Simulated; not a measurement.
# CH₇NSeSi: single points with varied inputs, part 2 of 2

Gaussian basis; the settings change from run to run.

### 9 wB97M-V/cc-pVTZ

This run has unrestricted orbitals.

The input, in.yaml:

```yaml
crystal:
  periodic: [false, false, false]
  atoms:
    - {symbol: C, position_ang: [-0.729466, 1.776278, -0.175884]}
    - {symbol: Se, position_ang: [-1.572919, 0.288525, 0.775807]}
    - {symbol: Si, position_ang: [0.243707, -1.080999, 0.788484]}
    - {symbol: N, position_ang: [0.855935, -1.534972, -0.744281]}
    - {symbol: H, position_ang: [-0.333813, 1.432059, -1.129657]}
    - {symbol: H, position_ang: [-1.504950, 2.519553, -0.351719]}
    - {symbol: H, position_ang: [0.062243, 2.211039, 0.431543]}
    - {symbol: H, position_ang: [-0.237980, -2.260162, 1.549870]}
    - {symbol: H, position_ang: [1.381300, -0.412930, 1.472235]}
    - {symbol: H, position_ang: [0.269768, -1.955972, -1.446013]}
    - {symbol: H, position_ang: [1.631574, -1.039419, -1.149883]}
basis:
  gaussian: {orbitals: cc-pVTZ}
magnetization: {spin_polarized: true, initial_magnetization: 0}
hamiltonian: {xc: {name: wB97M-V}}
```

Command:

```
$ dft run in.yaml --threads 4 --pin off --events-out ev --progress --plain --max-ram 10444MiB
```

The program printed, cut to the lines that bear on the results:

```text
Functional definition: wB97M-V
  name "wB97M-V"
  cite "Mardirossian & Head-Gordon, J. Chem. Phys. 144, 214110 (2016) doi:10.1063/1.4952647"
  cite "Becke, J. Chem. Phys. 107, 8554 (1997) doi:10.1063/1.475007"
  cite "Vydrov & Van Voorhis, J. Chem. Phys. 133, 244103 (2010) doi:10.1063/1.3521275"
  # Of w^i u^j: cxij and so on, Table III.
[...]
  gx(w, u) = 1 - cx + cx01*u + cx10*w
  gss(w, u) = css00 + css04*u^4 + css10*w + css20*w^2 + css43*w^4*u^3
  gos(w, u) = cos00 + cos10*w + (cos20 + cos21*u)*w^2 + (cos60 + cos61*u)*w^6
[...]
      + integral(e_c_pw_mod_opposite_spin*gos(b97_w_opposite, b97_u_opposite)) + vv10(b, c)
1454 factors; their error is unknown
316 factors; integrals over basis functions are off by at most 1.3e-5 eV
[...]
mean field -75866.68973727 eV, -2788.0494235554 hartree, gradient 5.0e-5 eV, S^2 0.000000; 0 other end points of the search recorded, 0 dependent functions left out
reference -75866.68978700 eV, -2788.0494253831 hartree; 34, 34 occupied and 201, 201 virtual orbitals, 1454 factors
Total energy: -75866.68978700 eV, -2788.0494253831 hartree
```

It took 14 s on 4 threads of Arm Neoverse V2, shared host; peak memory 1.2 GiB.

⟨S²⟩ 0.000.

### 10 RPBE/def2-mTZVP

Set apart from the defaults: charge -1, multiplicity 2, restricted open-shell orbitals, atoms shaken by 0.08 Å, D4 dispersion, high accuracy.

The input, in.yaml:

```yaml
crystal:
  periodic: [false, false, false]
  atoms:
    - {symbol: C, position_ang: [-0.579322, 1.763168, -0.187797]}
    - {symbol: Se, position_ang: [-1.565400, 0.381227, 0.613616]}
    - {symbol: Si, position_ang: [0.236192, -0.969516, 0.919917]}
    - {symbol: N, position_ang: [0.967555, -1.540870, -0.721800]}
    - {symbol: H, position_ang: [-0.343174, 1.319063, -1.261201]}
    - {symbol: H, position_ang: [-1.410827, 2.503546, -0.385042]}
    - {symbol: H, position_ang: [0.136105, 2.184219, 0.443638]}
    - {symbol: H, position_ang: [-0.396133, -2.242431, 1.471281]}
    - {symbol: H, position_ang: [1.304482, -0.460857, 1.482032]}
    - {symbol: H, position_ang: [0.361955, -2.030576, -1.567342]}
    - {symbol: H, position_ang: [1.623381, -0.983447, -1.213404]}
basis:
  gaussian: {orbitals: def2-mTZVP}
total_charge: -1
magnetization: {spin_polarized: false, initial_magnetization: 1}
hamiltonian: {xc: {name: RPBE}, dispersion: d4}
accuracy: high
output: {forces: true}
```

The command is unchanged.

The program printed, cut to the lines that bear on the results:

```text
Functional definition: RPBE
  name "RPBE"
  cite "Hammer, Hansen & Nørskov, Phys. Rev. B 59, 7413 (1999) doi:10.1103/PhysRevB.59.7413"
  cite "Perdew, Burke & Ernzerhof, Phys. Rev. Lett. 77, 3865 (1996) doi:10.1103/PhysRevLett.77.3865"
[...]
2366 factors; integrals over basis functions are off by at most 1.6e-8 eV
[...]
mean field -75863.18068925 eV, -2787.9204684192 hartree, gradient 2.5e-8 eV, S^2 0.750000; 8 other end points of the search recorded, 0 dependent functions left out
[...]
reference -75863.18069341 eV, -2787.9204685721 hartree; 35, 34 occupied and 82, 83 virtual orbitals, 2366 factors
Total energy: -75864.15009016 eV, -2787.9560932457 hartree
Atom 0 at    -0.579322     1.763168    -0.187797 Å, force    -2.156759     0.132285    -4.467378 eV/Å
Atom 1 at    -1.565400     0.381227     0.613616 Å, force    -1.460674    -1.273608     2.173930 eV/Å
Atom 2 at     0.236192    -0.969516     0.919917 Å, force    -3.280954    -3.021548    -4.135619 eV/Å
Atom 3 at     0.967555    -1.540870    -0.721800 Å, force    -2.634171    -2.418811    -0.281601 eV/Å
Atom 4 at    -0.343174     1.319063    -1.261201 Å, force     0.781632     1.213510     1.795457 eV/Å
Atom 5 at    -1.410827     2.503546    -0.385042 Å, force     0.624149     0.242556     0.061360 eV/Å
Atom 6 at     0.136105     2.184219     0.443638 Å, force     1.765649     0.613779     0.666841 eV/Å
Atom 7 at    -0.396133    -2.242431     1.471281 Å, force     0.326682     0.076760    -0.137326 eV/Å
Atom 8 at     1.304482    -0.460857     1.482032 Å, force     3.702024     1.944896     2.620822 eV/Å
Atom 9 at     0.361955    -2.030576    -1.567342 Å, force     1.104631     1.027306     2.273089 eV/Å
Atom 10 at     1.623381    -0.983447    -1.213404 Å, force     1.227791     1.462876    -0.569574 eV/Å
Dipole moment:    -0.424137     0.555906     0.141192 e Å
```

Run time: 9.5 s. Hardware: 4 threads of Arm Neoverse V2, shared host.

Largest force 6.083 eV/Å.

### 11 All runs side by side

```
                 level  charge  multiplicity               geometry  functions  energy (eV)   time
  CAM-B3LYP/def2-mTZVP       0             1                 shaken        117   -75872.255  5.5 s
          BLYP/cc-pVTZ       0             1                relaxed        235   -75872.441  1.8 s
     B3LYP/aug-pcseg-2       0             1                 shaken        362   -75865.294  9.5 s
           PBE/cc-pVDZ       0             3                 shaken        108   -75845.178    9 s
B2GP-PLYP/x2c-TZVPPall      -1             2                relaxed        250   -76636.039   48 s
          BLYP/pcseg-2       0             1  relaxed, point charge        235   -75872.469  1.2 s
        PBE0-DH/6-31G*       0             1                relaxed         98   -75843.508   10 s
       wB97M-V/cc-pVTZ       0             1                relaxed        235   -75866.690   14 s
       RPBE/def2-mTZVP      -1             2                 shaken        117   -75864.150  9.5 s
```

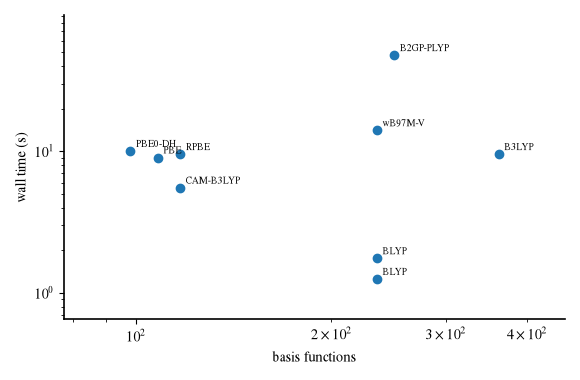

Wall time against the number of basis functions (shared host).

### 12 Results

This closing draws on all 2 parts.

```
                                         quantity                         value
                                             runs                             9
                                         quickest           BLYP/pcseg-2, 1.2 s
                                          slowest  B2GP-PLYP/x2c-TZVPPall, 48 s
spread of total energies, same state and geometry                       28.9 eV
                  dipole, same state and geometry                2.38 to 2.78 D
```

What this shows: B2GP-PLYP/x2c-TZVPPall took 38 times as long as BLYP/pcseg-2. The jobs differ in tasks and options as well as level. Total energies at one charge and spin differ by 29 eV between levels, so only differences within one level mean anything. At the PBE0-D4/def2-TZVP geometry and in the same state, the sound runs without point charges leave forces up to 0.83 eV/Å (BLYP/cc-pVTZ), against 58.9 eV/Å where the atoms were moved.
